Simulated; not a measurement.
# Structural relaxation of a frame of liquid Al2O3 from 2363 K (110 atoms)

Aim: bring a frame of liquid Al2O3 from 2363 K (110 atoms) to a nearby minimum of the energy and see what moves.

Method: Kohn-Sham DFT, revPBE, PAW (set soft_2), plane waves.

### 1. The starting structure

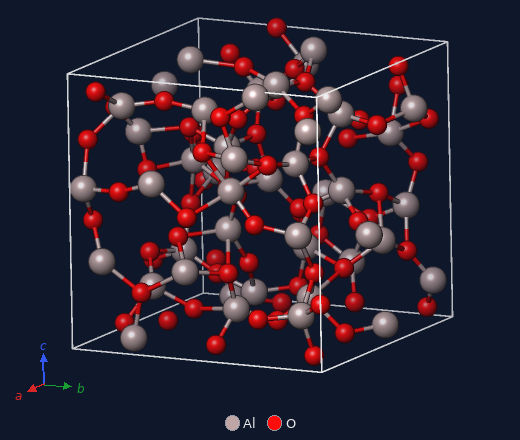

The starting structure, seen slightly off an axis (aluminium light grey, oxygen red). Bonds to atoms that aren't drawn are left out. Some periodic images of atoms are drawn too.

The cell holds 110 atoms: 44 Al and 66 O. Its edges and angles: a = 10.829 Å, b = 10.829 Å, c = 10.829 Å, α = 90.0°, β = 90.0°, γ = 90.0°. 110 atoms (44 Al, 66 O) placed at random at 2.93 g/cm³, melted at 4500 K for 20 ps at fixed volume with the Morse and Coulomb pair potential with partial charges (Pedone, Malavasi, Menziani, Cormack and Segre, J. Phys. Chem. B 110, 11780 (2006)). Snapshot at the end of a hold of 20 ps at 2363 K and fixed volume.

Before any run, some limits are plain. The network of bonds at the start is that of the classical potential that made the cell. Only the Γ point is sampled, in a cell whose shortest periodic width is 11 Å.

### 2. Single point at the start

The forces at the start show how far the geometry lies from a minimum of this functional.

The input, input.yaml:

```yaml
crystal:
  lattice:
    - [10.8291, 0.0, 0.0]
    - [0.0, 10.8291, 0.0]
    - [0.0, 0.0, 10.8291]
  atoms:
    - { symbol: Al, position: [0.42821, 0.15259, 0.2566] }
    - { symbol: Al, position: [0.57798, 0.73492, 0.16354] }
    - { symbol: Al, position: [0.55327, 0.04521, 0.70392] }
    - { symbol: Al, position: [0.95721, 0.64165, 0.73484] }
    - { symbol: Al, position: [0.53831, 0.39218, 0.67374] }
    - { symbol: Al, position: [0.8816, 0.39536, 0.28858] }
    - { symbol: Al, position: [0.59769, 0.98696, 0.41734] }
    - { symbol: Al, position: [0.25786, 0.59842, 0.98628] }
    - { symbol: Al, position: [0.70289, 0.16856, 0.18232] }
    - { symbol: Al, position: [0.387, 0.76935, 0.51781] }
    - { symbol: Al, position: [0.94603, 0.02754, 0.57347] }
    - { symbol: Al, position: [0.39325, 0.77528, 0.79707] }
    - { symbol: Al, position: [0.4257, 0.19888, 0.58795] }
    - { symbol: Al, position: [0.26495, 0.00049, 0.81121] }
    - { symbol: Al, position: [0.33035, 0.89851, 0.33539] }
    - { symbol: Al, position: [0.63429, 0.44103, 0.39836] }
    - { symbol: Al, position: [0.40676, 0.42038, 0.12205] }
    - { symbol: Al, position: [0.53254, 0.59078, 0.91578] }
    - { symbol: Al, position: [0.82873, 0.55762, 0.58566] }
    - { symbol: Al, position: [0.1492, 0.19827, 0.03628] }
    - { symbol: Al, position: [0.3223, 0.44505, 0.51818] }
    - { symbol: Al, position: [0.7953, 0.10812, 0.85096] }
    - { symbol: Al, position: [0.99467, 0.75039, 0.97749] }
    - { symbol: Al, position: [0.98976, 0.32396, 0.62452] }
    - { symbol: Al, position: [0.8901, 0.18939, 0.03293] }
    - { symbol: Al, position: [0.65059, 0.72466, 0.66369] }
    - { symbol: Al, position: [0.75216, 0.4186, 0.85258] }
    - { symbol: Al, position: [0.80851, 0.81352, 0.44185] }
    - { symbol: Al, position: [0.03243, 0.44508, 0.87519] }
    - { symbol: Al, position: [0.65503, 0.86493, 0.90992] }
    - { symbol: Al, position: [0.03671, 0.61885, 0.17474] }
    - { symbol: Al, position: [0.09046, 0.97291, 0.14859] }
    - { symbol: Al, position: [0.54512, 0.2549, 0.98132] }
    - { symbol: Al, position: [0.9837, 0.95351, 0.86782] }
    - { symbol: Al, position: [0.93338, 0.08972, 0.31054] }
    - { symbol: Al, position: [0.69632, 0.50055, 0.12648] }
    - { symbol: Al, position: [0.08424, 0.54395, 0.42765] }
    - { symbol: Al, position: [0.4335, 0.95901, 0.05481] }
    - { symbol: Al, position: [0.83599, 0.83536, 0.15879] }
    - { symbol: Al, position: [0.09855, 0.8161, 0.67297] }
    - { symbol: Al, position: [0.22818, 0.36315, 0.81459] }
    - { symbol: Al, position: [0.19166, 0.16306, 0.49653] }
    - { symbol: Al, position: [0.34349, 0.59933, 0.28932] }
    - { symbol: Al, position: [0.07345, 0.8608, 0.408] }
    - { symbol: O, position: [0.42215, 0.61626, 0.4474] }
    - { symbol: O, position: [0.36127, 0.41684, 0.68745] }
    - { symbol: O, position: [0.85382, 0.6634, 0.47697] }
    - { symbol: O, position: [0.90575, 0.69848, 0.14737] }
    - { symbol: O, position: [0.05965, 0.7046, 0.34398] }
    - { symbol: O, position: [0.49632, 0.44285, 0.96157] }
    - { symbol: O, position: [0.65613, 0.00756, 0.81088] }
    - { symbol: O, position: [0.25977, 0.26305, 0.9464] }
    - { symbol: O, position: [0.69088, 0.8147, 0.53574] }
    - { symbol: O, position: [0.81794, 0.70108, 0.69047] }
    - { symbol: O, position: [0.60959, 0.61999, 0.0775] }
    - { symbol: O, position: [0.46579, 0.87558, 0.42964] }
    - { symbol: O, position: [0.00983, 0.90416, 0.02921] }
    - { symbol: O, position: [0.97769, 0.59952, 0.88904] }
    - { symbol: O, position: [0.89353, 0.22468, 0.20117] }
    - { symbol: O, position: [0.01889, 0.32466, 0.99657] }
    - { symbol: O, position: [0.07512, 0.63233, 0.6319] }
    - { symbol: O, position: [0.41755, 0.93216, 0.7763] }
    - { symbol: O, position: [0.00402, 0.87538, 0.55316] }
    - { symbol: O, position: [0.65037, 0.30656, 0.1015] }
    - { symbol: O, position: [0.52769, 0.46552, 0.2567] }
    - { symbol: O, position: [0.75158, 0.25544, 0.87238] }
    - { symbol: O, position: [0.9152, 0.95487, 0.22504] }
    - { symbol: O, position: [0.52814, 0.23585, 0.73087] }
    - { symbol: O, position: [0.49414, 0.11833, 0.01019] }
    - { symbol: O, position: [0.39226, 0.63381, 0.90168] }
    - { symbol: O, position: [0.95392, 0.08766, 0.93261] }
    - { symbol: O, position: [0.18714, 0.48251, 0.8939] }
    - { symbol: O, position: [0.87939, 0.01279, 0.73763] }
    - { symbol: O, position: [0.12106, 0.98378, 0.74325] }
    - { symbol: O, position: [0.0196, 0.47874, 0.25796] }
    - { symbol: O, position: [0.19791, 0.32814, 0.52205] }
    - { symbol: O, position: [0.40399, 0.2719, 0.17682] }
    - { symbol: O, position: [0.76646, 0.08805, 0.05388] }
    [... 26 atom lines left out ...]
    - { symbol: O, position: [0.22378, 0.83036, 0.481] }
    - { symbol: O, position: [0.78397, 0.85654, 0.00464] }
    - { symbol: O, position: [0.68416, 0.50428, 0.53664] }
    - { symbol: O, position: [0.61238, 0.7426, 0.83302] }
    - { symbol: O, position: [0.54548, 0.07262, 0.56605] }
    - { symbol: O, position: [0.38275, 0.00464, 0.20003] }
kpoints:
  mp_grid: { grid: [1, 1, 1] }
hamiltonian:
  xc: revpbe
scf:
  occupations: { method: fermi_dirac, width: 0.204 }
output:
  forces: true
  stress: true
  populations: true
  dos:
    method: { smearing: { sigma: 0.08 } }
    de: 0.1
    projected: { site_lists: { Al: [Al], O: [O] } }
  eigenvalues: true
```

The run is started by

```sh
> dft run input.yaml --threads 4 --pin off --max-ram 8192MiB --backend cpu --events-out ev --progress --plain --runs-dir out
```

Numbers of over 12 decimals in the logs are rounded to 6 here.

Log:

```text
band count auto-derived: 389 (N_el = 528.0; filled up to band 264; 374 by the electrons, moments and atoms)
Engine: dft, x86_64-unknown-linux-gnu
Pseudopotentials: kind: paw
Pseudopotential: Al, paw, valence charge 3, recommended cutoff 420 eV (normal), Al.paw
Pseudopotential: O, paw, valence charge 6, recommended cutoff 420 eV (normal), O.paw
[... 5 lines on functional and potentials left out ...]
Crystal: 110 atoms, lattice volume = 1269.922 Å³
Basis set: ecut = 420 eV, 24837 PW (Γ), exchange–correlation on 150×150×150 points (8 copies of the dense FFT grid, shifted against one another)
Bands: 389, of which v1, the nominal top of the filled ones, is band 264 counted from 1 (263 counted from 0)
Symmetry: 1 space group operations
Space group: P1 (ITA 1), of the structure as read, at distance tolerance 1.1e-4 Å
k-points: 1
[... 7 lines on functional and potentials left out ...]
Initial density: superposition of atomic densities (neutral atoms: chi_scale 0, normalization atom), corrected by the library's trained network
Initial wavefunctions: pseudopotential atomic-orbital guess
Functional: x = revpbe(κ = 1.245, μ = 0.219515), c = pbe(β = 0.066725)
SCF iter   1: F=—  HF=-61375.568473 eV  |F-HF|=—  |Δ(HF+E_count)|=         —  Δρ=4.87e-3  dr2=3.66e-1  ethr=1.77e-3  ⟨swp⟩=5.0  Hψ=1642  notcnv=0  defer=60
preconditioner: auto → Resta (q_TF=auto, 2.357 Å⁻¹)  ε∞=3.5  [insulator: Δε(μ)=1.361 eV  Ē_g=15.060 eV  σ=0.204 eV  W_gap=0.93  n_scr=256 (ndim 8)  ℏωp=23.9 eV  f_vac=0.034  D(μ)=0.90/eV (n_scr^D=0)  ε∞_Penn≈3.5]
SCF iter   2: F=—  HF=-61375.520780 eV  |F-HF|=—  |Δ(HF+E_count)|=   4.77e-2  Δρ=2.61e-3  dr2=5.56e-2  ethr=6.92e-5  ⟨swp⟩=3.0  Hψ=698  notcnv=0  defer=60
SCF iter   3: F=—  HF=-61375.524787 eV  |F-HF|=—  |Δ(HF+E_count)|=   4.01e-3  Δρ=1.17e-3  dr2=2.02e-2  ethr=1.05e-5  ⟨swp⟩=2.0  Hψ=512  notcnv=0  defer=60
SCF iter   4: F=—  HF=-61375.529791 eV  |F-HF|=—  |Δ(HF+E_count)|=   5.00e-3  Δρ=7.13e-4  dr2=6.45e-3  ethr=3.83e-6  ⟨swp⟩=2.0  Hψ=510  notcnv=0  defer=60
SCF iter   5: F=—  HF=-61375.529202 eV  |F-HF|=—  |Δ(HF+E_count)|=   5.89e-4  Δρ=2.02e-4  dr2=5.35e-4  ethr=1.22e-6  ⟨swp⟩=2.0  Hψ=512  notcnv=0  defer=60
SCF iter   6: F=—  HF=-61375.529720 eV  |F-HF|=—  |Δ(HF+E_count)|=   5.18e-4  Δρ=1.55e-4  dr2=2.76e-4  ethr=1.01e-7  ⟨swp⟩=2.0  Hψ=517  notcnv=0  defer=60
SCF iter   7: F=—  HF=-61375.529737 eV  |F-HF|=—  |Δ(HF+E_count)|=   1.67e-5  Δρ=3.31e-5  dr2=1.77e-5  ethr=5.22e-8  ⟨swp⟩=2.0  Hψ=650  notcnv=0  defer=60
SCF iter   8: F=—  HF=-61375.527853 eV  |F-HF|=—  |Δ(HF+E_count)|=   1.88e-3  Δρ=3.06e-5  dr2=1.14e-5  ethr=3.36e-9  ⟨swp⟩=2.0  Hψ=583  notcnv=0  defer=60
SCF iter   9: F=—  HF=-61375.527857 eV  |F-HF|=—  |Δ(HF+E_count)|=   4.22e-6  Δρ=9.54e-6  dr2=1.21e-6  ethr=2.16e-9  ⟨swp⟩=3.0  Hψ=520  notcnv=0  defer=60
SCF iter  10: F=—  HF=-61375.527858 eV  |F-HF|=—  |Δ(HF+E_count)|=   1.43e-6  Δρ=5.84e-6  dr2=4.08e-7  ethr=2.30e-10  ⟨swp⟩=2.0  Hψ=523  notcnv=0  defer=60
SCF iter  11: F=-61375.527859 eV  HF=-61375.527859 eV  |F-HF|=5.19e-8  |Δ(HF+E_count)|=   2.02e-7  Δρ=2.48e-6  dr2=7.39e-8  ethr=1.89e-11  ⟨swp⟩=15.0  Hψ=2172  notcnv=0
SCF 1 converged in 11 iterations: F = -61375.527859 eV  dr2 = 7.39e-8
  greatest PAW one-centre occupation: 0.875 electrons in one spin orbital (limit 2), on the O atom at site 94 (counted from 0), in its partial waves of l = 0
SCF converged after 11 iterations
Free energy (F): -61375.527859 eV
Harris-Foulkes:  -61375.527859 eV  (|F-HF|=5.19e-8)
Internal energy: -61375.305730 eV  (E = F + TS)
E sigma→0 (E₀):  -61375.416794 eV
Entropy (-TS):   -0.222129 eV (-2.019 meV/atom)
Fermi energy:    6.688317 eV
--- Per-component energies (eV) ---
  E_band       = -902.039579
  E_kinetic    = 12847.578554
  E_local      = -29386.725330  (includes V_loc(G=0)·N_el)
  E_nonlocal   = 3538.493240
  E_hartree    = 11096.614136
  E_xc         = -6702.834120
  E_vxc        = -7575.147060  (∫ρ·V_xc dr)
  E_paw        = -31181.865588  (= ΣΔE_a)
  E_vpaw       = -2519.632576  (= ΣTr[D̂ρ^β])
  E_aug_tail   = 0.164063  (compensation charges beyond the density's cutoff)
  E_ewald      = -21585.077543
  E_core_change = -1.653141  (= ΣΔE_core)
  E_smearing   = -0.222129  (= −TS)
  E_closure    = 0.000000  (closes the sum)
  Σ components = -61375.527859   (vs F -61375.527859, Δ=0.00e0)
--- Forces (eV/Å), atoms counted from 1 ---
  atom   1  Al     0.00251001    -3.52845489     3.16922365
  atom   2  Al    -2.64966044     6.35885258     4.22491437
  atom   3  Al    -2.00628033    -1.31666915     8.22360906
  atom   4  Al     0.53929666     0.63195244     3.12457285
  atom   5  Al    -0.97661847     1.46927371     0.30952662
  atom   6  Al    -2.02209294    -0.77809429     1.42412725
  atom   7  Al    -1.20229520    -0.69662347     0.75148062
  atom   8  Al    -0.92574818     0.04181564    -0.57587103
  atom   9  Al    -1.00233077     1.76515657    -0.09014053
  atom  10  Al    -0.07279770    -3.36434471     1.48693789
  atom  11  Al    -0.49606328     0.16168543     2.01929230
  atom  12  Al    -1.54024721    -1.51014420    -2.34211777
  atom  13  Al    -0.64208672     0.35177456    -2.56967312
  atom  14  Al     0.83094608    -0.26554983    -1.90513379
[...]
atom 109  O      0.99132778     0.51891392    -8.48389948
  atom 110  O     -0.91008322     0.04849931     1.89318010
  max |Σ_I F_I| component: 1.15e-4 eV/Å
--- Stress (GPa, compression-positive) ---
        5.045160      -2.680404       2.148073
       -2.680403       6.924774       2.550011
        2.148070       2.549986       1.726646
  P = ⅓ Tr σ = 4.5655 GPa (45.655 kbar)
--- Band table (eV) ---
  k-point 0: bands = ["-14.8985", "-14.6113", "-14.5390", "-14.4014", [... 373 levels ...], "16.0398", "16.0819", "16.1428", "16.1611", "16.2114", "16.2493", "16.3414", "16.3735", "16.3999", "16.4121", "16.4569", "16.4921"]
--- Löwdin populations: 110 sites ---
  site symbol       q [e]
     0     Al      1.6238
     1     Al      1.6220
     2     Al      1.5719
[...]
109      O      6.8499
  spilling = 0.008773 (of n_electrons = 528.000000)
```

Wall time 7.4 s (4 threads of AMD EPYC 9R45, shared host); peak memory 1.7 GiB.

In the SCF lines HF is the Harris–Foulkes energy and dr2 the Hartree energy of the density residual, in eV; the loop may stop once dr2 is under the threshold and the program's other checks hold. Hψ counts applications of the Hamiltonian.

Numbers from this run:

```
free energy                                      : -61375.5279 eV
free energy per atom                             : -557.9593 eV/atom
SCF cycles                                       : 11
pressure                                         : 4.566 GPa
r.m.s. force component                           : 2.102 eV/Å
longest force                                    : 8.567 eV/Å
Fermi energy                                     : 6.688 eV
gap (highest filled to lowest empty level) : 1.281 eV
levels partly filled by over 2 per cent          : 2
spilling of the projection                       : 0.008773
```

The r.m.s. force component of 2.1 eV/Å and the pressure of 4.6 GPa set the starting point.

Neighbours are counted within 2.38 Å (O-Al).

Length of the force by element and coordination:

```
element  coordination  atoms  mean length of the force (eV/Å)  spread  least  most
     Al           all     44                             3.74    1.87  0.391  8.57
     Al             3      3                             3.38    1.39   1.58  4.95
     Al             4     26                             3.99    2.15  0.391  8.57
     Al             5     15                             3.37    1.23  0.951  6.78
      O           all     66                             2.72    1.75  0.306  8.56
      O             2     16                             2.66    1.49  0.703  5.57
      O             3     45                             2.78    1.90  0.306  8.56
      O             4      4                             2.30   0.714   1.64  3.42
      O             5      1                             2.67       0   2.67  2.67
```

[end of part 1 of 3]

[Logs are printed without paths, hosts, clocks, repeated set-up lines and the standing remarks that a program may print on its own settings, such as how far it seeks lower states.]

[Hosts, paths, dates, database ids (printed as entryN), source tags and the programs' standing remarks are cut or masked in the printed files.]
